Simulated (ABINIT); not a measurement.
A series of runs on SiO2 (P6_422).

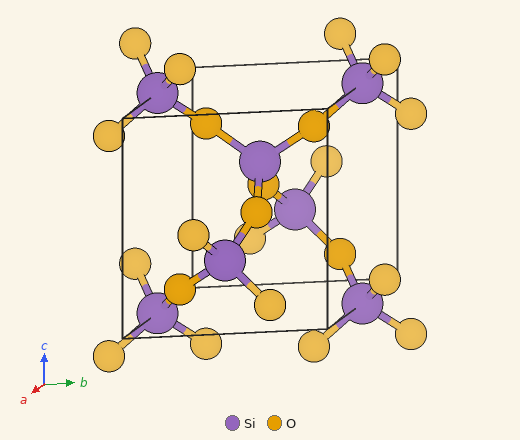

The structure (silicon purple, oxygen orange). Some periodic images of atoms are drawn too.

The structure is hexagonal, space group P6_422 (No. 181). Conventional cell: a = 5.061 Å, b = 5.061 Å, c = 5.541 Å, α = 90.00°, β = 90.00°, γ = 120.00°. Si has 4 O at 1.61 Å nearest. Nearest to O lie 2 Si at 1.61 Å. Farther neighbours and most contacts between anions are not listed.

```xyz
9
Lattice="5.0605 0.0000 0.0000 -2.5303 4.3825 0.0000 0.0000 0.0000 5.5414" Properties=species:S:1:pos:R:3 pbc="T T T"
Si   -1.2651    2.1913    1.8471
Si    1.2651    2.1913    3.6942
Si    2.5303    0.0000    0.0000
O     0.9468    3.4683    4.6178
O     2.5303    2.5541    2.7707
O     3.4770    0.9142    0.9236
O     1.5835    0.9142    4.6178
O     0.0000    1.8284    2.7707
O    -0.9468    3.4683    0.9236
```

The cell and positions are those that the Materials Project relaxed with its own functionals (PBE, PBE+U or r2SCAN), kept fixed.

One G0W0 run on LDA (3×3×2 mesh, 216 bands, screening to 106.1 eV, Godby-Needs plasmon pole) corrected all points of the mesh. The rows give the lowest empty level at some of them and its correction, each set counted from its own valence top. Program: ABINIT 10.8.3.

```tsv
k point	LDA level (eV)	correction (eV)
Γ	5.503	2.940
(0.000, 0.000, 0.500)	7.308	3.183
(0.333, 0.000, 0.500)	8.071	3.349
(0.333, 0.333, 0.000)	8.262	3.292
(0.333, 0.333, 0.500)	8.508	3.563
```

Fit the values against the LDA level by a straight line and predict the withheld point, (0.333, 0.000, 0.000) (LDA level = 6.794). How good is the prediction?

Least squares: the means are x = 7.531 and y = 3.265 eV; Σ(x − x̄)(y − ȳ) = 1.033 and Σ(x − x̄)² = 5.947, so the slope is 0.1737.

correction: 1.957 +0.1737 x eV, with an r.m.s. residual of 0.077 eV. It predicts 3.137 eV; the run gave 3.112 eV, a miss of −0.025 eV, 4 % of the range of the series. The miss is well under the scatter of the fit, which is partly luck.

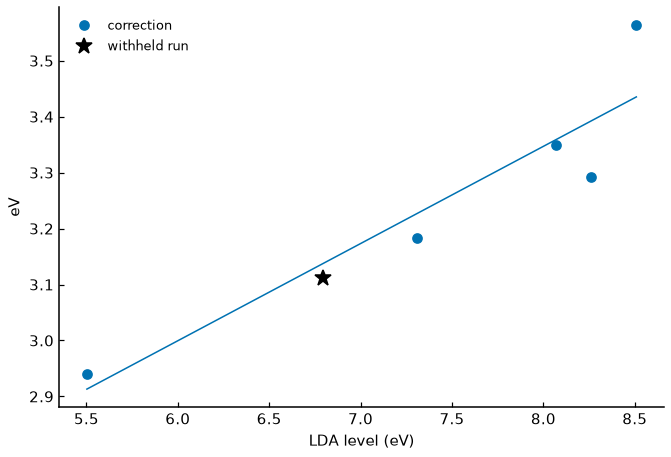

The fit and the withheld run.

A rigid shift has slope zero. Here the lowest empty band is stretched by 17.4 %, and over these points the correction spans 0.62 eV. The scatter about the line shows that the correction follows the character of each state, not its energy alone.

Limits: not at the basis limit; coarse k mesh.

Measured cost of this study's runs, whether or not they are used above (ABINIT, LDA, SiO2, 9 atoms, cutoff 36 Ha), on shared hosts:

| run | k-mesh | bands | screening cutoff | frequencies | hardware | wall time |
| --- | --- | --- | --- | --- | --- | --- |
| SCF | 6×6×4 | – | – | – | 8 MPI ranks of Arm Neoverse V2 | 39 s |
| states at fixed density | 3×3×2 | 236 | – | – | 6 MPI ranks of Arm Neoverse V2 | 87 s |
| screening | 3×3×2 | 216 | 3.9 Ha | plasmon pole | 8 MPI ranks of Arm Neoverse V2 | 67 s |
| G0W0 self-energy | 3×3×2 | 216 | 3.9 Ha | plasmon pole | 8 MPI ranks of Arm Neoverse V2 | 2.4 min |

Each time is that of one step. Some steps read the files of earlier runs, which need not all be listed here.

[Paths, hosts, dates, memory and timing lines, banners, echoed tables and standing remarks are left out of the program output.]

[Logs are printed without paths, hosts, clocks, repeated set-up lines and the standing remarks that a program may print on its own settings, such as how far it seeks lower states.]

[Runs of the session that timed out or met a known fault of the program may be left out.]

[Hosts, paths, dates, database ids (printed as entryN), source tags and the programs' standing remarks are cut or masked in the printed files.]

[G0W0 gaps are taken among the corrected bands and points alone; a level outside them can change the order at an edge.]

[Where the unnamed code stands beside ABINIT at settings called matched, ABINIT's density can come from a denser mesh and the files from another edition; pairs whose starting gaps differed by over 0.03 eV were left out, so agreement reads better than it is.]
